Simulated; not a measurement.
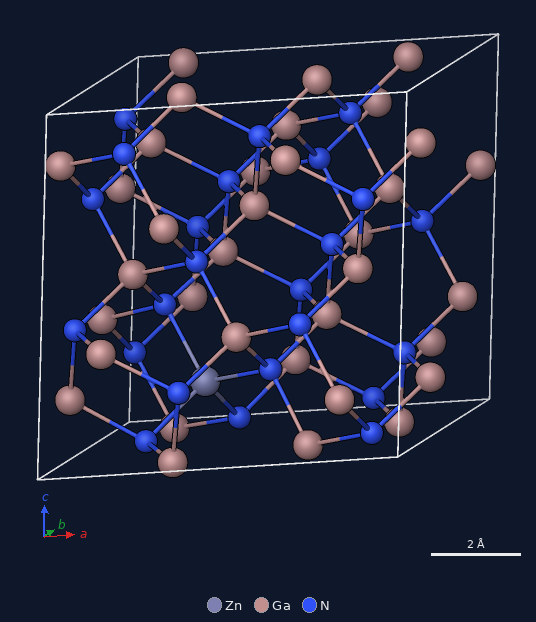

Fig. 1: The input geometry (ball-and-stick view of the cell of the calculation, seen slightly off an axis).

## Geometry relaxation, with input and output: ZnGa₂₃N₂₄ (charge −1) (part 1 of 3)

- system: ZnGa₂₃N₂₄ (defect cell, 48 atoms in the cell, total charge −1)
- method: DFT PBE, scalar-relativistic, plane waves, PAW, no spin polarisation

The structure derives from an entry of the Crystallography Open Database.

The input
```yaml
crystal:
  lattice:
    - [3.2184289238, -5.5744824166, -5.2430304959]
    - [-6.4368578476, 0.0, -5.2430304959]
    - [3.2184289238, 5.5744824166, -5.2430304959]
  atoms:
    - { symbol: Zn, position: [0.3341874055, 0.4998952862, 0.1696240953] }
    - { symbol: Ga, position: [0.0006756276, 0.1669500977, 0.8336025888] }
    - { symbol: Ga, position: [0.6660339503, 0.3332813295, 0.0011657668] }
    - { symbol: Ga, position: [0.1682233819, 0.8323253413, -6.73698e-05] }
    - { symbol: Ga, position: [0.1670114682, 0.3345013121, 0.4989739605] }
    - { symbol: Ga, position: [0.8340765085, -3.03203e-05, 0.1669275566] }
    - { symbol: Ga, position: [0.4999032847, 0.6670860125, 0.8347141398] }
    - { symbol: Ga, position: [0.8336863786, 0.5002563573, 0.666991934] }
    - { symbol: Ga, position: [0.5008342394, 0.1680640761, 0.3328568156] }
    - { symbol: Ga, position: [0.3339870828, 0.0003490587, 0.6666182916] }
    - { symbol: Ga, position: [0.0017859586, 0.6661729725, 0.333758627] }
    - { symbol: Ga, position: [0.666853888, 0.8331192369, 0.4997846071] }
    - { symbol: Ga, position: [0.6670890662, 0.49936147, 0.3327594502] }
    - { symbol: Ga, position: [0.3324282006, 0.1674685477, 0.0002092207] }
    - { symbol: Ga, position: [0.0011856984, 0.3335558195, 0.1653537464] }
    - { symbol: Ga, position: [0.4998338627, 0.8333932461, 0.166026891] }
    - { symbol: Ga, position: [0.5003122304, 0.3338407744, 0.6672159728] }
    - { symbol: Ga, position: [0.1675630975, 0.0005641398, 0.3332570253] }
    - { symbol: Ga, position: [0.8342878844, 0.6665872821, 0.0004874072] }
    - { symbol: Ga, position: [0.1672689011, 0.4986942161, 0.8340972135] }
    - { symbol: Ga, position: [0.8338523451, 0.1671469598, 0.5001181106] }
    - { symbol: Ga, position: [0.667182582, 0.0001266847, 0.8337797496] }
    - { symbol: Ga, position: [0.3330855173, 0.666106567, 0.5000330998] }
    - { symbol: Ga, position: [0.0008591902, 0.8334626303, 0.6667725619] }
    - { symbol: "N", position: [0.5417733258, 0.708056845, 0.374700279] }
    - { symbol: "N", position: [0.2052154434, 0.373380285, 0.0339597018] }
    - { symbol: "N", position: [0.8757578366, 0.541746408, 0.2082182117] }
    - { symbol: "N", position: [0.375289895, 0.0420562496, 0.2084030699] }
    - { symbol: "N", position: [0.3754616153, 0.5415659717, 0.7086940932] }
    - { symbol: "N", position: [0.0413328022, 0.2079737526, 0.3742410091] }
    - { symbol: "N", position: [0.7091394551, 0.8746688256, 0.0414757732] }
    - { symbol: "N", position: [0.0416966289, 0.7075962663, 0.8742615404] }
    - { symbol: "N", position: [0.708376219, 0.3748206182, 0.5420597952] }
    - { symbol: "N", position: [0.5413183199, 0.2076103977, 0.8746241151] }
    - { symbol: "N", position: [0.2085448914, 0.8754087044, 0.5413153075] }
    - { symbol: "N", position: [0.8750010441, 0.0412783745, 0.7079312643] }
    - { symbol: "N", position: [0.5475845488, 0.3686231045, 0.2101365096] }
    - { symbol: "N", position: [0.2078899817, 0.0406627142, 0.873601138] }
    - { symbol: "N", position: [0.8743826314, 0.2069436208, 0.0408174661] }
    - { symbol: "N", position: [0.3780689854, 0.7131917633, 0.0345678656] }
    - { symbol: "N", position: [0.3750088892, 0.2083629958, 0.5413633774] }
    - { symbol: "N", position: [0.0420916346, 0.8747011507, 0.2079398695] }
    - { symbol: "N", position: [0.7084326919, 0.5412833187, 0.8750146355] }
    - { symbol: "N", position: [0.0406609451, 0.3741569627, 0.7073010359] }
    - { symbol: "N", position: [0.7088448151, 0.040604582, 0.3751858291] }
    - { symbol: "N", position: [0.5422501972, 0.8751071156, 0.7072667011] }
    - { symbol: "N", position: [0.2059853439, 0.5418022743, 0.3816360646] }
    - { symbol: "N", position: [0.874337937, 0.7085201329, 0.5417681571] }
  host:
    lattice:
      - [3.2184289238, 0.0, 0.0]
      - [-1.6092144619, 2.7872412083, 0.0]
      - [0.0, 0.0, 5.2430304959]
    atoms:
      - { symbol: Ga, position: [0.3333333333, 0.6666666667, -0.000868312] }
      - { symbol: Ga, position: [0.6666666667, 0.3333333333, 0.499131688] }
      - { symbol: "N", position: [0.3333333333, 0.6666666667, 0.375868312] }
      - { symbol: "N", position: [0.6666666667, 0.3333333333, 0.875868312] }
total_charge: -1
basis:
  ecutwfc: 420
  xc_grid: 2
kpoints:
  mp_grid: { grid: [2, 2, 2], shift: [0.5, 0.5, 0.5] }
hamiltonian:
  xc: pbe
scf:
  occupations: { method: gaussian, width: 0.01 }
output:
  forces: true
  stress: false
  eigenvalues: true
  charged_corrections:
    defect_position: [0.33362277, 0.50028944, 0.1669561]
    epsilon: [[10.494, 0.0, 0.0], [0.0, 10.494, 0.0], [0.0, 0.0, 11.691]]
  write_density: true
  write_potential: true
  elf: true
  volumetric_format: npy
relax:
  adjacent_minimum: "off"
  f_tol: 0.025
  max_steps: 60
```

Hardware: 8 threads of Intel Xeon @ 2.50GHz (Skylake/Cascade Lake), 189 GiB of memory available, shared host.

Run as:
```bash
dft run input.yaml --threads 8 --pin off --max-ram 22528MiB --backend cpu --events-out ev --progress --plain --runs-dir out
```

What the program printed
```
Engine: dft, x86_64-unknown-linux-gnu
Pseudopotentials: kind: paw
Pseudopotential: Zn, paw, valence charge 12, recommended cutoff 420 eV (normal), Zn.paw
Pseudopotential: Ga, paw, valence charge 13, recommended cutoff 420 eV (normal), Ga.paw
Pseudopotential: N, paw, valence charge 5, recommended cutoff 420 eV (normal), N.paw
Functional definition: PBE
  parameter kappa = 0.804
  parameter beta = 0.06672455060314922
  exchange = pbe_x(kappa = kappa, mu = beta*pi^2/3)
  correlation = pbe_c(beta = beta)
Crystal: 48 atoms, lattice volume = 564.394 Å³
Basis set: ecut = 420 eV, 11057 PW (Γ), exchange–correlation on 120×120×120 points (8 copies of the dense FFT grid, shifted against one another)
Bands: 264, of which v1, the nominal top of the filled ones, is band 216 counted from 1 (215 counted from 0)
Symmetry: 1 space group operations
Space group: P1 (ITA 1), of the structure as read, at distance tolerance 8.3e-5 Å
k-points: 4 of 8 (time reversal used)
Non-local potential: Zn, projectors of the file, l = 0: 2, l = 1: 2, l = 2: 3, l = 3: 1
Non-local potential: Ga, projectors of the file, l = 0: 2, l = 1: 2, l = 2: 3, l = 3: 1
Non-local potential: N, projectors of the file, l = 0: 2, l = 1: 2, l = 2: 1
PAW form: soft (Blöchl's): semilocal exchange-correlation on the pseudo side does not see the compensation charge
PAW one-centre angular grid: Zn, 590 points (default); XC on 64 Gauss nodes
PAW one-centre angular grid: Ga, 590 points (default); XC on 64 Gauss nodes
PAW one-centre angular grid: N, 110 points (default); XC on 64 Gauss nodes
Initial density: superposition of atomic densities (neutral atoms scaled as one to the charged cell's electrons: chi_scale 0, normalization atom), corrected by the library's trained network
Initial wavefunctions: pseudopotential atomic-orbital guess
Functional: x = pbe(κ = 0.804, μ = 0.2195149727645171), c = pbe(β = 0.06672455060314922)
SCF iter   1: F=—  HF=-99554.595827 eV  |F-HF|=—  |Δ(HF+E_count)|=         —  Δρ=1.05e-2  dr2=3.40e-1  ethr=1.77e-3  ⟨swp⟩=6.0  Hψ=3847  notcnv=0
preconditioner: auto → Resta (q_TF=auto, 2.609 Å⁻¹)  ε∞=5.1  [insulator: Δε(μ)=2.894 eV  Ē_g=16.021 eV  σ=0.010 eV  W_gap=1.00  n_scr=166 (ndim 8)  ℏωp=32.5 eV  f_vac=0.010  D(μ)=0.00/eV (n_scr^D=0)  ε∞_Penn≈5.1]
SCF iter   2: F=—  HF=-99554.469542 eV  |F-HF|=—  |Δ(HF+E_count)|=   1.26e-1  Δρ=3.29e-3  dr2=4.36e-2  ethr=7.88e-5  ⟨swp⟩=2.0  Hψ=2007  notcnv=0  defer=169
SCF iter   3: F=—  HF=-99554.446309 eV  |F-HF|=—  |Δ(HF+E_count)|=   2.32e-2  Δρ=1.61e-3  dr2=1.36e-2  ethr=1.01e-5  ⟨swp⟩=2.0  Hψ=1753  notcnv=0  defer=169
SCF iter   4: F=—  HF=-99554.442907 eV  |F-HF|=—  |Δ(HF+E_count)|=   3.40e-3  Δρ=5.64e-4  dr2=1.19e-3  ethr=3.15e-6  ⟨swp⟩=2.0  Hψ=1749  notcnv=0  defer=169
SCF iter   5: F=—  HF=-99554.444105 eV  |F-HF|=—  |Δ(HF+E_count)|=   1.20e-3  Δρ=3.86e-4  dr2=4.20e-4  ethr=2.75e-7  ⟨swp⟩=2.0  Hψ=1767  notcnv=0  defer=169
SCF iter   6: F=—  HF=-99554.444100 eV  |F-HF|=—  |Δ(HF+E_count)|=   4.79e-6  Δρ=7.30e-5  dr2=2.19e-5  ethr=9.72e-8  ⟨swp⟩=2.0  Hψ=1667  notcnv=0  defer=169
SCF iter   7: F=-99554.444110 eV  HF=-99554.444107 eV  |F-HF|=2.95e-6  |Δ(HF+E_count)|=   7.04e-6  Δρ=2.88e-5  dr2=4.88e-6  ethr=3.62e-9  ⟨swp⟩=14.8  Hψ=10017  notcnv=0
SCF 1 converged in 7 iterations: F = -99554.444110 eV  dr2 = 4.88e-6
  greatest PAW one-centre occupation: 0.995 electrons in one spin orbital (limit 2), on the Ga atom at site 6 (counted from 0), in its partial waves of l = 2
relax step   1: F+E_penalty+E_count = -99554.44410983 eV  Δ(F+E_penalty+E_count) = +0.000e0 eV  max|allowed force component| = 5.205e-1 eV/Å  Δτ_max = 0.0000 Å  (7 SCF iters, dr2 threshold 1.56e-5 eV, accepted)
Initial density: handed on by an earlier stage of this run
Initial wavefunctions: those handed on with the density
iter 1 solved again at ethr=9.57e-7 eV; its pass at ethr=3.10e-3 eV (dr2=4.13e-3 eV) is discarded
SCF iter   1: F=—  HF=-99554.476235 eV  |F-HF|=—  |Δ(HF+E_count)|=         —  Δρ=1.11e-3  dr2=4.26e-3  ethr=9.57e-7  ⟨swp⟩=2.0  Hψ=2621  notcnv=0  defer=169
preconditioner: auto → Resta (q_TF=auto, 2.609 Å⁻¹)  ε∞=5.0  [insulator: Δε(μ)=2.936 eV  Ē_g=16.234 eV  σ=0.010 eV  W_gap=1.00  n_scr=166 (ndim 8)  ℏωp=32.5 eV  f_vac=0.010  D(μ)=0.00/eV (n_scr^D=0)  ε∞_Penn≈5.0]
SCF iter   2: F=—  HF=-99554.474555 eV  |F-HF|=—  |Δ(HF+E_count)|=   1.68e-3  Δρ=5.64e-4  dr2=1.21e-3  ethr=9.57e-7  ⟨swp⟩=2.0  Hψ=1141  notcnv=0  defer=169
SCF iter   3: F=—  HF=-99554.474321 eV  |F-HF|=—  |Δ(HF+E_count)|=   2.34e-4  Δρ=1.97e-4  dr2=2.07e-4  ethr=2.79e-7  ⟨swp⟩=2.0  Hψ=1671  notcnv=0  defer=169
SCF iter   4: F=—  HF=-99554.474274 eV  |F-HF|=—  |Δ(HF+E_count)|=   4.73e-5  Δρ=5.21e-5  dr2=1.76e-5  ethr=4.78e-8  ⟨swp⟩=2.0  Hψ=1671  notcnv=0  defer=169
SCF iter   5: F=-99554.474263 eV  HF=-99554.474274 eV  |F-HF|=1.18e-5  |Δ(HF+E_count)|=   6.87e-7  Δρ=4.07e-5  dr2=7.12e-6  ethr=3.92e-9  ⟨swp⟩=16.0  Hψ=9480  notcnv=0
SCF 2 converged in 5 iterations: F = -99554.474263 eV  dr2 = 7.12e-6
relax step   2: F+E_penalty+E_count = -99554.47426262 eV  Δ(F+E_penalty+E_count) = -3.015e-2 eV  max|allowed force component| = 2.492e-1 eV/Å  Δτ_max = 0.0239 Å  (5 SCF iters, dr2 threshold 1.69e-5 eV, accepted)
SCF iter   1: F=—  HF=-99554.486469 eV  |F-HF|=—  |Δ(HF+E_count)|=         —  Δρ=8.59e-4  dr2=2.71e-3  ethr=5.84e-6  ⟨swp⟩=3.0  Hψ=2158  notcnv=0  defer=169
preconditioner: auto → Resta (q_TF=auto, 2.609 Å⁻¹)  ε∞=5.0  [insulator: Δε(μ)=2.949 eV  Ē_g=16.235 eV  σ=0.010 eV  W_gap=1.00  n_scr=166 (ndim 8)  ℏωp=32.5 eV  f_vac=0.010  D(μ)=0.00/eV (n_scr^D=0)  ε∞_Penn≈5.0]
SCF iter   2: F=—  HF=-99554.484957 eV  |F-HF|=—  |Δ(HF+E_count)|=   1.51e-3  Δρ=4.27e-4  dr2=6.92e-4  ethr=6.26e-7  ⟨swp⟩=2.0  Hψ=1459  notcnv=0  defer=169
SCF iter   3: F=—  HF=-99554.484843 eV  |F-HF|=—  |Δ(HF+E_count)|=   1.15e-4  Δρ=1.35e-4  dr2=8.55e-5  ethr=1.60e-7  ⟨swp⟩=2.0  Hψ=1671  notcnv=0  defer=169
SCF iter   4: F=—  HF=-99554.484818 eV  |F-HF|=—  |Δ(HF+E_count)|=   2.48e-5  Δρ=4.69e-5  dr2=1.11e-5  ethr=1.98e-8  ⟨swp⟩=2.0  Hψ=1671  notcnv=0  defer=169
SCF iter   5: F=—  HF=-99554.484819 eV  |F-HF|=—  |Δ(HF+E_count)|=   4.73e-7  Δρ=2.93e-5  dr2=4.53e-6  ethr=8.99e-10  ⟨swp⟩=16.8  Hψ=9738  notcnv=0
SCF iter   6: F=-99554.484817 eV  HF=-99554.484817 eV  |F-HF|=8.41e-8  |Δ(HF+E_count)|=   1.53e-6  Δρ=5.46e-6  dr2=2.24e-7  ethr=8.99e-10  ⟨swp⟩=10.0  Hψ=8440  notcnv=0
SCF 3 converged in 6 iterations: F = -99554.484817 eV  dr2 = 2.24e-7
  greatest PAW one-centre occupation: 0.995 electrons in one spin orbital (limit 2), on the Ga atom at site 3 (counted from 0), in its partial waves of l = 2
relax step   3: F+E_penalty+E_count = -99554.48481717 eV  Δ(F+E_penalty+E_count) = -1.055e-2 eV  max|allowed force component| = 3.748e-2 eV/Å  Δτ_max = 0.0163 Å  (6 SCF iters, dr2 threshold 3.88e-6 eV, accepted)
SCF iter   1: F=—  HF=-99554.485804 eV  |F-HF|=—  |Δ(HF+E_count)|=         —  Δρ=9.32e-5  dr2=2.65e-5  ethr=7.62e-8  ⟨swp⟩=2.2  Hψ=2136  notcnv=0  defer=168
preconditioner: auto → Resta (q_TF=auto, 2.609 Å⁻¹)  ε∞=5.0  [insulator: Δε(μ)=2.951 eV  Ē_g=16.234 eV  σ=0.010 eV  W_gap=1.00  n_scr=166 (ndim 8)  ℏωp=32.5 eV  f_vac=0.010  D(μ)=0.00/eV (n_scr^D=0)  ε∞_Penn≈5.0]
SCF iter   2: F=—  HF=-99554.484908 eV  |F-HF|=—  |Δ(HF+E_count)|=   8.97e-4  Δρ=4.86e-5  dr2=7.83e-6  ethr=6.14e-9  ⟨swp⟩=2.0  Hψ=1448  notcnv=0  defer=168
SCF iter   3: F=—  HF=-99554.484906 eV  |F-HF|=—  |Δ(HF+E_count)|=   1.24e-6  Δρ=1.36e-5  dr2=1.02e-6  ethr=1.81e-9  ⟨swp⟩=2.0  Hψ=1671  notcnv=0  defer=168
SCF iter   4: F=-99554.484906 eV  HF=-99554.484906 eV  |F-HF|=3.65e-8  |Δ(HF+E_count)|=   1.90e-7  Δρ=4.16e-6  dr2=9.58e-8  ethr=2.31e-11  ⟨swp⟩=10.0  Hψ=7748  notcnv=0
SCF 4 converged in 4 iterations: F = -99554.484906 eV  dr2 = 9.58e-8
  greatest PAW one-centre occupation: 0.995 electrons in one spin orbital (limit 2), on the Ga atom at site 2 (counted from 0), in its partial waves of l = 2
relax step   4: F+E_penalty+E_count = -99554.48490614 eV  Δ(F+E_penalty+E_count) = -8.897e-5 eV  max|allowed force component| = 6.219e-3 eV/Å  Δτ_max = 0.0024 Å  (4 SCF iters, accepted)
```

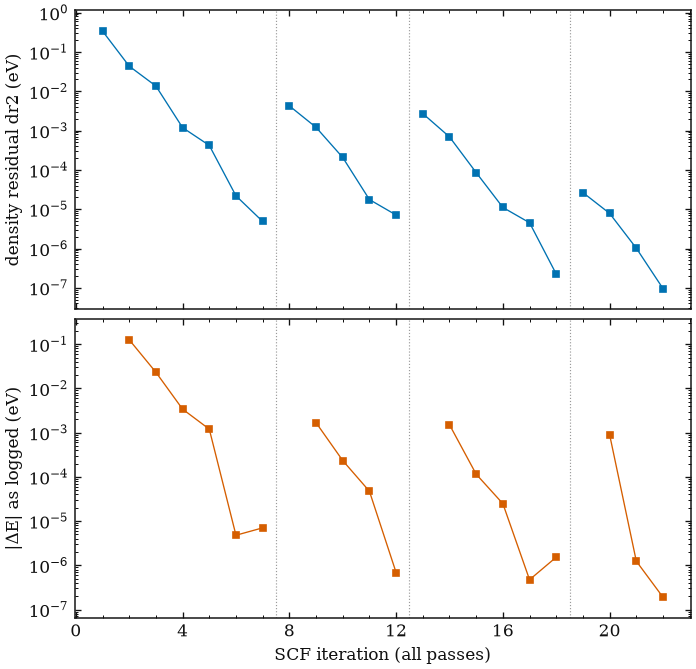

Fig. 2: Convergence of the self-consistent field: density residual dr2 and size of the energy change against the SCF iteration. The dotted lines part the SCF passes of the relaxation: geometry steps, rejected trials and re-solves on a re-selected basis. The passes take 7, 5, 6 and 4 iterations.

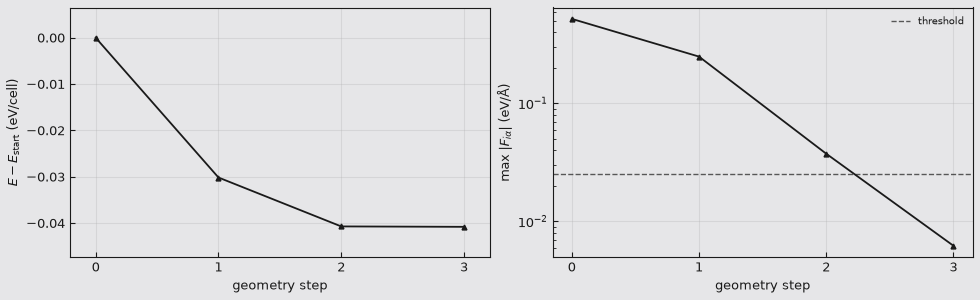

Fig. 3: Progress of the relaxation, step by step (the first geometry is step 0 here and step 1 in the log).

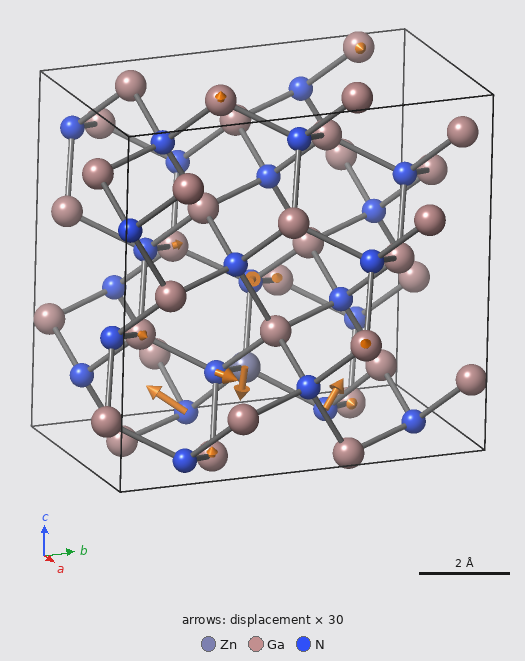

Fig. 4: The starting structure with the displacements as orange arrows, magnified 30 times (ball-and-stick view of the cell of the calculation, seen slightly off an axis). After 3 geometry steps the energy has fallen by 40.8 meV per cell of the calculation. Largest force component: 0.52 eV/Å at the start, 0.0062 eV/Å at the end. The largest move is that of N26, 0.036 Å. By element the largest moves are N 0.036 Å, Zn 0.028 Å, Ga 0.009 Å. The cell doesn't change. Distances before and after: Zn1–N47 2.008 → 2.038 Å, Ga15–N26 1.961 → 1.932 Å, Ga20–N26 1.906 → 1.932 Å, Ga11–N47 1.951 → 1.929 Å. Among the angles that change: N26–Zn1–N40 106.8° → 109.4°, Zn1–N26–Ga20 109.4° → 107.4°. (Atoms are counted from 1 in the order of the input.)

```
SCF converged after 4 iterations
Free energy (F): -99554.484906 eV
Harris-Foulkes:  -99554.484906 eV  (|F-HF|=3.65e-8)
Internal energy: -99554.484906 eV  (E = F + TS)
E sigma→0 (E₀):  -99554.484906 eV
Fermi energy:    10.697959 eV
--- Per-component energies (eV) ---
  E_band       = -226.810285
  E_kinetic    = 5937.502162
  E_local      = -47298.521199  (includes V_loc(G=0)·N_el)
  E_nonlocal   = 11573.311979
  E_hartree    = 21628.736419
  E_xc         = -3161.560698
  E_vxc        = -3215.801495  (∫ρ·V_xc dr)
  E_paw        = -50725.677539  (= ΣΔE_a)
  E_vpaw       = -10480.772944  (= ΣTr[D̂ρ^β])
  E_aug_tail   = 0.001438  (compensation charges beyond the density's cutoff)
  E_ewald      = -37508.277467
  E_smearing   = -0.000000  (= −TS)
  E_closure    = -0.000000  (closes the sum)
  E_deformation_potential = -17.364999  (in the stress; not in F)
  Σ components = -99554.484906   (vs F -99554.484906, Δ=0.00e0)
```

Timing: the PBE relaxation behind this (48 atoms in its input) took 3.3 min on 8 threads of Intel Xeon at 2.5 GHz (Skylake/Cascade Lake). The machine was shared, so the time is rough. The program was a development build.
